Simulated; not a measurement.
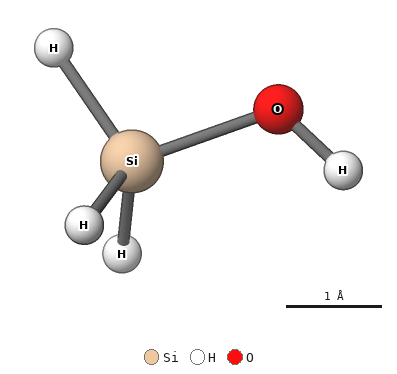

Figure 1. The structure as given in the input (ball-and-stick view, seen at a tilt). Bond lengths as drawn: H–O 0.96 Å, H–Si 1.48 to 1.49 Å and O–Si 1.65 Å.

**SiH₄O: single-point calculation**

The run: single-point calculation of SiH₄O. Method and program: RKS CAM-B3LYP-D4/def2-TZVPP.

The geometry comes from this level: PBE0-D4/def2-TZVP.

### Input
```yaml
crystal:
  periodic: [false, false, false]
  atoms:
    - {symbol: Si, position_ang: [-1.080839, -1.011304, 0.275048]}
    - {symbol: H, position_ang: [-0.444141, -1.534700, -0.964944]}
    - {symbol: H, position_ang: [-2.409275, -1.637431, 0.461262]}
    - {symbol: H, position_ang: [-0.195474, -1.352551, 1.422468]}
    - {symbol: O, position_ang: [-1.355199, 0.610720, 0.179752]}
    - {symbol: H, position_ang: [-0.599821, 1.185941, 0.055410]}
basis:
  gaussian: {orbitals: def2-TZVPP}
hamiltonian: {xc: {name: CAM-B3LYP}, dispersion: d4}
```

Run on 4 threads of Arm Neoverse V1, 23 GiB of memory available, shared host.

Launch command:
```bash
dft run in.yaml --threads 4 --pin off --events-out ev --progress --plain --max-ram 9574MiB
```

### Output
```
Functional definition: CAM-B3LYP
  name "CAM-B3LYP"
  cite "Yanai, Tew & Handy, Chem. Phys. Lett. 393, 51 (2004) doi:10.1016/j.cplett.2004.06.011"
  cite "Iikura, Tsuneda, Yanai & Hirao, J. Chem. Phys. 115, 3540 (2001) doi:10.1063/1.1383587"
  cite "Becke, Phys. Rev. A 38, 3098 (1988) doi:10.1103/PhysRevA.38.3098"
  cite "Lee, Yang & Parr, Phys. Rev. B 37, 785 (1988) doi:10.1103/PhysRevB.37.785"
  cite "Vosko, Wilk & Nusair, Can. J. Phys. 58, 1200 (1980) doi:10.1139/p80-159"
  parameter alpha = 0.19
  parameter beta = 0.46
  parameter omega = 0.33/bohr
  parameter ac = 0.81
  # Exact exchange under (alpha + beta erf(omega r))/r, Becke's under what is left of 1/r.
  exchange = (1 - alpha - beta)*b88_x + beta*b88_x_sr(omega) + alpha*exact_x + beta*exact_x_lr(omega)
  correlation = (1 - ac)*vwn5_c + ac*lyp_c
678 factors; their error is unknown
177 factors; integrals over basis functions are off by at most 1.4e-5 eV
mean field evaluation 1: about -9987.6640 eV, gradient 5.0e1 eV
mean field evaluation 2: about -9983.7673 eV, gradient 6.9e1 eV
mean field evaluation 4: about -9991.5135 eV, gradient 5.3e-1 eV
mean field evaluation 8: about -9991.5264 eV, gradient 1.6e-1 eV
mean field -9991.52641069 eV, -367.1818230930 hartree, gradient 8.3e-5 eV, S^2 0.000000; 0 other end points of the search recorded, 0 dependent functions left out
reference -9991.52651263 eV, -367.1818268392 hartree; 13, 13 occupied and 116, 116 virtual orbitals, 678 factors
Total energy: -9991.57921770 eV, -367.1837637149 hartree
```

### Key numbers

```json
{"quantity": "outcome", "value": "converged"}
{"quantity": "total energy", "value": "−9991.5792 eV"}
{"quantity": "mean-field energy", "value": "−9991.5265 eV"}
{"quantity": "dispersion energy", "value": "−0.0527 eV"}
{"quantity": "SCF solution under orbital rotations", "value": "stable"}
{"quantity": "wall time", "value": "0.65 s (CPU time 2 s)"}
{"quantity": "peak memory", "value": "0.44 GiB"}
```
